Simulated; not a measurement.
## Single-point calculation, with input and output: ThGe

The run: single-point calculation of ThGe (slab, 4 atoms in the cell). Method and program: DFT PBEsol, scalar-relativistic, plane waves, PAW, no spin polarisation.

The structure derives from an entry of the Crystallography Open Database. It belongs to a series of runs on one base structure; here: repeats removed: 2. Figures and captions count atoms from 1; the log counts them from 0 in places.

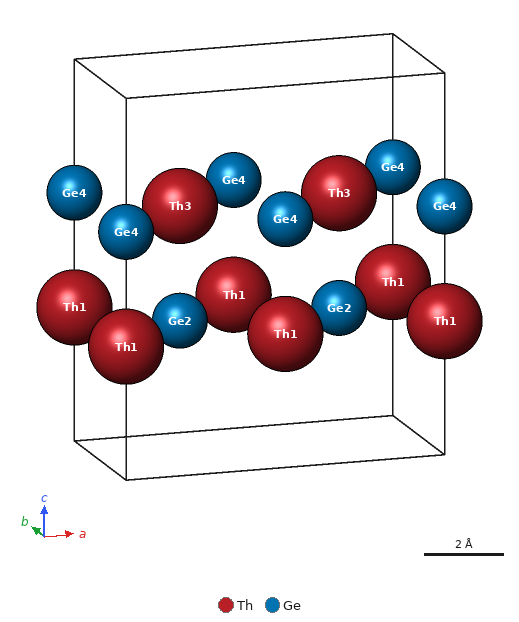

*The structure as given in the input (spheres-only view of the 2 × 1 repeat of the cell, with the vacuum cut short, seen slightly off an axis; atoms are numbered from 1 in the order of the input).*

Summary:

- outcome: converged
- electrons treated: 52
- free energy: −34619.9039 eV
- vacuum level above the Fermi level, top face: 3.32 eV
- vacuum level above the Fermi level, bottom face: 3.32 eV
- Fermi energy: 2.011 eV
- gap on the k-point mesh: 0.06 eV
- vacuum level above the Fermi level (upper face): 3.32 eV
- largest force (length of the vector): 0.768 eV/Å
- hardware: 2 threads of Arm Neoverse V2, 24 GiB of memory available, shared host
- wall time: 8.8 s (CPU time 17 s)
- peak memory: 0.55 GiB

Remarks:

Warnings of the run: the exchange-correlation potential is rough where the density is thin. Spin–orbit coupling is left out, which matters for Th.

Input file:
```yaml
crystal:
  lattice:
    - [4.2519761084, 0.0, 0.0]
    - [0.0, 4.2519761084, 0.0]
    - [0.0, 0.0, 18.0066011397]
  atoms:
    - { symbol: Th, position: [0.0, 0.0, 0.4165139185] }
    - { symbol: Ge, position: [0.5, 0.5, 0.4165139185] }
    - { symbol: Th, position: [0.5, 0.5, 0.5834860815] }
    - { symbol: Ge, position: [0.0, 0.0, 0.5834860815] }
basis:
  ecutwfc: 420
kpoints:
  mp_grid: { grid: [8, 8, 1] }
hamiltonian:
  xc: pbesol
scf:
  occupations: { method: gaussian, width: 0.1 }
output:
  forces: true
  stress: true
  eigenvalues: true
  write_density: true
  write_potential: true
  elf: true
  volumetric_format: npy
efield:
  axis: 3
  dipole_correction: true
  ramp_width: 0.04
```

Command:
```bash
dft run input.yaml --threads 2 --pin off --max-ram 4096MiB --backend cpu --events-out ev --progress --plain --runs-dir out
```

The program's output:
```
Engine: dft, aarch64-unknown-linux-gnu
Pseudopotentials: kind: paw
Pseudopotential: Th, paw, valence charge 12, recommended cutoff 420 eV (normal), Th.paw
Pseudopotential: Ge, paw, valence charge 14, recommended cutoff 420 eV (normal), Ge.paw
Functional definition: PBEsol
  exchange = pbesol_x
  correlation = pbesol_c
Crystal: 4 atoms, lattice volume = 325.547 Å³
Basis set: ecut = 420 eV, 6301 PW (Γ), exchange–correlation on 60×60×250 points (8 copies of the dense FFT grid, shifted against one another)
Bands: 32, of which v1, the nominal top of the filled ones, is band 26 counted from 1 (25 counted from 0)
Symmetry: 8 space group operations
k-points: 15 of 64
Non-local potential: Th, projectors of the file, l = 0: 3, l = 1: 2, l = 2: 2, l = 3: 3
Non-local potential: Ge, projectors of the file, l = 0: 2, l = 1: 2, l = 2: 3, l = 3: 1
PAW form: soft (Blöchl's): semilocal exchange-correlation on the pseudo side does not see the compensation charge
PAW frozen core: Th, regenerated for the run's functional, and the local potential with it (the file was generated under x = pbe(κ = 0.804, μ = 0.2195149727645171), c = pbe(β = 0.06672455060314922))
PAW frozen core: Ge, regenerated for the run's functional, and the local potential with it (the file was generated under x = pbe(κ = 0.804, μ = 0.2195149727645171), c = pbe(β = 0.06672455060314922))
PAW one-centre angular grid: Th, 590 points (default); XC on 64 Gauss nodes
PAW one-centre angular grid: Ge, 590 points (default); XC on 64 Gauss nodes
Initial density: superposition of atomic densities (neutral atoms: chi_scale 0, normalization atom), corrected by the library's trained network
Initial wavefunctions: pseudopotential atomic-orbital guess
Functional: x = pbesol(κ = 0.804, μ = 0.12345679012345678), c = pbesol(β = 0.046)
SCF iter   1: F=—  HF=-34619.906865 eV  |F-HF|=—  |Δ(HF+E_count)|=         —  Δρ=1.79e-3  dr2=1.55e-2  ethr=1.77e-3  p=-0.000 e·Å  D=-3.06e-14 V/Å  ΔV_dip=0.00 eV  dr2_dipole=2.41e-7  V_vac-E_F(+/−)=3.15/3.15 eV  ⟨swp⟩=7.4  Hψ=2130  notcnv=0
efield: sawtooth ramp at fractional position 0.9800 (placed from the atoms, in the widest stretch of the axis that holds none; the zero of the levels goes with the place), width 0.0400; the density the first Hamiltonian is built on has a dipole p = -0.000 e·Å; the dipole correction subtracts the counter field D = -3.06e-14 V/Å, which shifts the + side's vacuum level by +0.00 eV against the − side's; the planar-averaged density in the ramp window peaks in size at 3.8e-5 e/Å³
preconditioner: auto → LDOS  [metal: Δε(μ)=0.077 eV  Ē_g=4.170 eV  σ=0.100 eV  W_gap=0.39  n_scr=38 (ndim 8)  ℏωp=8.2 eV  f_vac=0.582  D(μ)=1.10/eV (n_scr^D=4)  β→1.0]
SCF iter   2: F=—  HF=-34619.906816 eV  |F-HF|=—  |Δ(HF+E_count)|=   4.92e-5  Δρ=1.11e-3  dr2=1.40e-2  ethr=2.98e-5  p=-0.000 e·Å  D=-1.85e-4 V/Å  ΔV_dip=0.00 eV  dr2_dipole=3.19e-6  V_vac-E_F(+/−)=3.36/3.36 eV  ⟨swp⟩=2.6  Hψ=1096  notcnv=0  defer=16
SCF iter   3: F=—  HF=-34619.905355 eV  |F-HF|=—  |Δ(HF+E_count)|=   1.46e-3  Δρ=6.02e-4  dr2=8.66e-3  ethr=2.70e-5  p=0.000 e·Å  D=1.34e-4 V/Å  ΔV_dip=-0.00 eV  dr2_dipole=3.94e-6  V_vac-E_F(+/−)=3.24/3.25 eV  ⟨swp⟩=2.2  Hψ=752  notcnv=0  defer=16
SCF iter   4: F=—  HF=-34619.904072 eV  |F-HF|=—  |Δ(HF+E_count)|=   1.28e-3  Δρ=2.12e-4  dr2=7.91e-4  ethr=1.67e-5  p=0.000 e·Å  D=3.89e-6 V/Å  ΔV_dip=-0.00 eV  dr2_dipole=4.15e-10  V_vac-E_F(+/−)=3.29/3.29 eV  ⟨swp⟩=2.0  Hψ=560  notcnv=0  defer=16
SCF iter   5: F=—  HF=-34619.903948 eV  |F-HF|=—  |Δ(HF+E_count)|=   1.24e-4  Δρ=5.16e-5  dr2=4.18e-5  ethr=1.52e-6  p=0.000 e·Å  D=9.91e-5 V/Å  ΔV_dip=-0.00 eV  dr2_dipole=2.22e-6  V_vac-E_F(+/−)=3.31/3.31 eV  ⟨swp⟩=2.0  Hψ=559  notcnv=0  defer=16
SCF iter   6: F=—  HF=-34619.903879 eV  |F-HF|=—  |Δ(HF+E_count)|=   6.92e-5  Δρ=1.41e-5  dr2=5.55e-6  ethr=8.04e-8  p=-0.000 e·Å  D=-1.03e-4 V/Å  ΔV_dip=0.00 eV  dr2_dipole=2.38e-6  V_vac-E_F(+/−)=3.32/3.32 eV  ⟨swp⟩=2.1  Hψ=673  notcnv=0  defer=16
SCF iter   7: F=—  HF=-34619.903878 eV  |F-HF|=—  |Δ(HF+E_count)|=   3.17e-7  Δρ=5.95e-6  dr2=2.22e-7  ethr=1.07e-8  p=0.000 e·Å  D=1.85e-5 V/Å  ΔV_dip=-0.00 eV  dr2_dipole=6.81e-8  V_vac-E_F(+/−)=3.32/3.32 eV  ⟨swp⟩=2.0  Hψ=522  notcnv=0  defer=16
SCF iter   8: F=-34619.903878 eV  HF=-34619.903878 eV  |F-HF|=1.21e-9  |Δ(HF+E_count)|=   4.69e-8  Δρ=1.72e-6  dr2=9.35e-9  ethr=1.92e-10  p=0.000 e·Å  D=1.00e-6 V/Å  ΔV_dip=-0.00 eV  dr2_dipole=3.67e-10  V_vac-E_F(+/−)=3.32/3.32 eV  ⟨swp⟩=20.9  Hψ=4400  notcnv=0
SCF 1 converged in 8 iterations: F = -34619.903878 eV  dr2 = 9.35e-9
  greatest PAW one-centre occupation: 0.998 electrons in one spin orbital (limit 2), on the Ge atom at site 3 (counted from 0), in its partial waves of l = 2
WARN: The output density's exchange-correlation potential varies sharply where the density is thin. Do not read a vacuum level from v_tot or v_xc, or from such a field of the output density. On a cell that repeats whose density bears no net charge and no dipole along the vacuum's axis use v_es (v_loc + v_h of the components); under efield.dipole_correction with no amplitude use v_es + v_field, which holds any external_charges[].barrier, or the levels of the report's work_function block, which leave it out; under a non-zero efield.amplitude the vacuum is tilted and has no level; on a cell that repeats and bears such a dipole with no correction it is tilted too, and efield.dipole_correction with no amplitude gives each side of its ramp a level where efield: is served; in a cell that repeats whose density bears a net charge (total_charge, or a fill off its count) it is curved and has none; of a slab under crystal.periodic whose density bears no net charge use v_es, which has a level on each side, short of where the two are joined; of another it falls or rises all the way out and has none; of a slab beside external_charges read slab_vacuum_level instead, which it has where they leave it neutral. The grid or the basis barely resolves most such structure, and the values can differ between equally converged runs; as a rule a tighter scf.convergence.dr2_threshold does not remove it. Where the density itself ripples (under the LDA too) a higher basis.ecutwfc lessens it. The files hold the spikes' plane waves up to the density's cutoff. Files: v_tot_of_output_density and the like, and their columns of v_z.tsv (output.write_potential); v_xc_of_output_density and the like, and their columns of v_comp_z.tsv (output.write_potential_components). Measured: with its Gaussian average of σ = 0.25 Å subtracted twice, the exchange-correlation potential is over 0.1 eV at 662 of the grid points where the equally averaged density (valence and model cores) is under 1e-3 e/Å³, and 1.29 eV at the most among them, at an averaged density of 6.5e-8 e/Å³. See output.write_potential in the manual, Limitations
SCF converged after 8 iterations
Free energy (F): -34619.903878 eV
Harris-Foulkes:  -34619.903878 eV  (|F-HF|=1.21e-9)
Internal energy: -34619.898218 eV  (E = F + TS)
E sigma→0 (E₀):  -34619.901048 eV
Entropy (-TS):   -0.005660 eV (-1.415 meV/atom)
Fermi energy:    2.010917 eV
Dipole field:    D = -0.000019 V/Å  (p = -0.000035 e·Å, saw-weighted, corrected)
Work function:   Φ+ = 3.3162 eV   Φ− = 3.3158 eV
Levels:          The Fermi level and band energies are counted from a zero that moves with the ramp; work functions are not
--- Per-component energies (eV) ---
  E_band       = -777.618375
  E_kinetic    = 667.701270
  E_local      = -25274.982210  (includes V_loc(G=0)·N_el)
  E_nonlocal   = 1156.255063
  E_hartree    = 11936.457149
  E_xc         = -919.648159
  E_vxc        = -481.871716  (∫ρ·V_xc dr)
  E_paw        = -27702.976120  (= ΣΔE_a)
  E_vpaw       = -717.635921  (= ΣTr[D̂ρ^β])
  E_aug_tail   = 0.000678  (compensation charges beyond the density's cutoff)
  E_efield     = 0.000000  (sawtooth field / dipole correction)
  E_vefield    = 0.000000  (∫n·V_field dr)
  E_ewald      = 5515.183582
  E_core_change = 2.110530  (= ΣΔE_core)
  E_smearing   = -0.005660  (= −TS)
  E_closure    = -0.000000  (closes the sum)
  Σ components = -34619.903878   (vs F -34619.903878, Δ=0.00e0)
--- Forces (eV/Å), atoms counted from 1 ---
  atom   1  Th    -0.00000000     0.00000000     0.76783605
  atom   2  Ge    -0.00000000     0.00000000     0.08114276
  atom   3  Th    -0.00000000     0.00000000    -0.76784318
  atom   4  Ge    -0.00000000     0.00000000    -0.08110481
  max |Σ_I F_I| component: 3.08e-5 eV/Å
--- Stress (GPa, compression-positive) ---
       -1.487570       0.000000      -0.000000
        0.000000      -1.487570       0.000000
       -0.000000       0.000000      -1.255995
  P = ⅓ Tr σ = -1.4104 GPa (-14.104 kbar)
--- Band table (eV; the first three rows and the last of 15) ---
  k-point 0: bands = ["-37.8781", "-37.8623", "-21.2045", "-21.2010", "-21.1964", "-21.1952", "-21.1775", "-21.1775", "-21.1749", "-21.1749", "-21.1656", "-21.1646", "-15.9676", "-15.7051", "-15.6022", "-15.6022", "-15.4981", "-15.4981", "-6.3744", "-5.8901", "0.6296", "0.8738", "1.1194", "1.9615", "1.9615", "2.0013", "2.0659", "2.0659", "2.8460", "3.5184", "3.5728", "3.6303"]
  k-point 1: bands = ["-37.8763", "-37.8616", "-21.2052", "-21.2020", "-21.1985", "-21.1975", "-21.1777", "-21.1774", "-21.1753", "-21.1750", "-21.1652", "-21.1643", "-15.9616", "-15.7470", "-15.6146", "-15.5863", "-15.5488", "-15.4899", "-6.1862", "-5.7242", "0.4199", "0.7561", "1.0355", "1.3998", "1.6879", "1.7182", "2.0896", "2.4170", "2.9146", "3.2419", "3.6100", "3.6169"]
  k-point 2: bands = ["-37.8715", "-37.8603", "-21.2069", "-21.2045", "-21.2036", "-21.2028", "-21.1781", "-21.1770", "-21.1763", "-21.1752", "-21.1642", "-21.1636", "-15.9576", "-15.8558", "-15.6523", "-15.6362", "-15.5459", "-15.4716", "-5.6868", "-5.2937", "-0.2738", "0.1272", "0.8339", "0.9142", "1.0864", "1.1192", "2.5200", "2.8939", "3.0754", "3.1148", "3.6017", "3.7267"]
  k-point 14: bands = ["-37.8539", "-37.8539", "-21.2027", "-21.2027", "-21.1913", "-21.1913", "-21.1789", "-21.1789", "-21.1754", "-21.1754", "-21.1589", "-21.1589", "-15.8965", "-15.8965", "-15.7792", "-15.7792", "-15.7402", "-15.7402", "-5.6407", "-5.6407", "0.9936", "0.9936", "1.3065", "1.3065", "1.8640", "1.8640", "2.4404", "2.4404", "3.3891", "3.3891", "3.8162", "3.8162"]
```

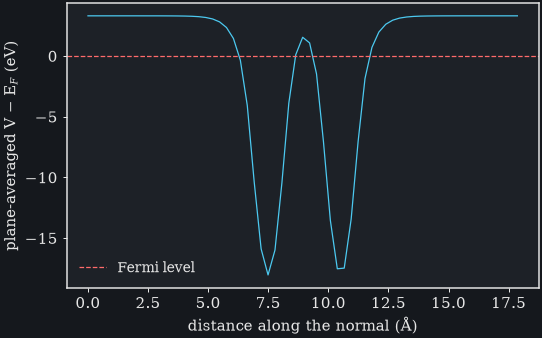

*Plane average of the electrostatic potential energy of an electron across the cell, from the Fermi level.*

The vacuum level lies 3.32 eV above the Fermi level.

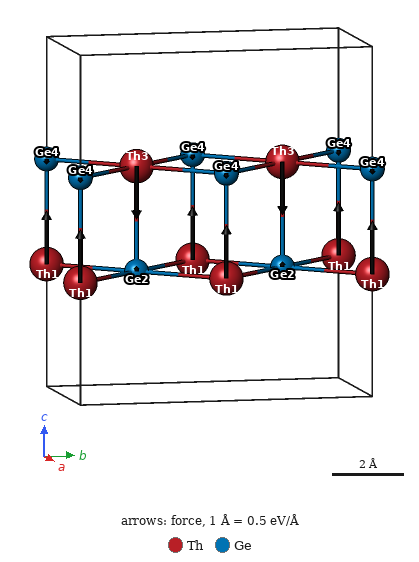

*Forces on the atoms as black arrows (ball-and-stick view of the 1 × 2 repeat of the cell, with the vacuum cut short, seen slightly off an axis; atoms are numbered from 1 in the order of the input).*

The largest act on Th1, Th3 (0.77 eV/Å). The geometry is not a stationary point of this energy.

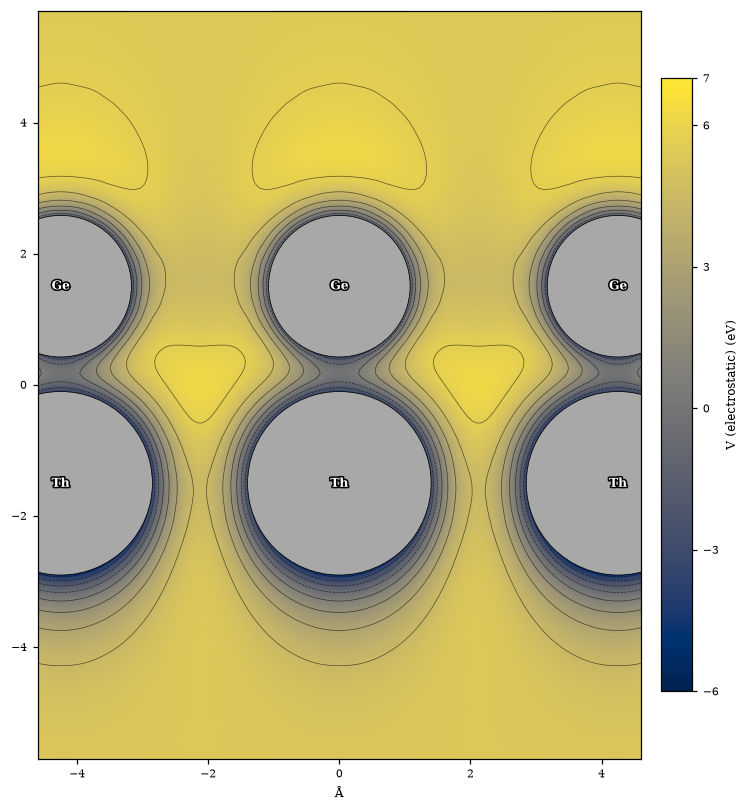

*Electrostatic potential energy of an electron on the (100) plane of the calculation cell, a cut from vacuum to vacuum. Grey discs, where drawn, cover atomic cores.*

The plane passes through Th and Ge nuclei. In a PAW calculation such maps are meaningful between the atoms, not at the nuclei.

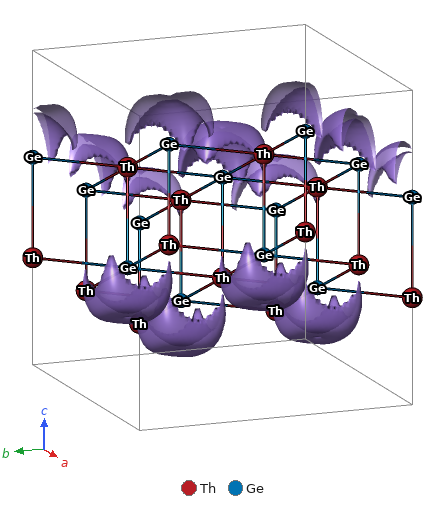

*Isosurface of the electron localisation function at 0.65 (purple), seen at an oblique angle. Core shells and regions of very low density are left out. Sticks mark near contacts.*

Counts are for one cell; the picture repeats the cell along the surface. Along the contacts the grid gives the following. Th–Ge (3.01 Å): the ELF peaks at about 0.55 in the valence shell of Ge, 1.2 Å from its nucleus, and drops to about 0.30 between the two atoms.
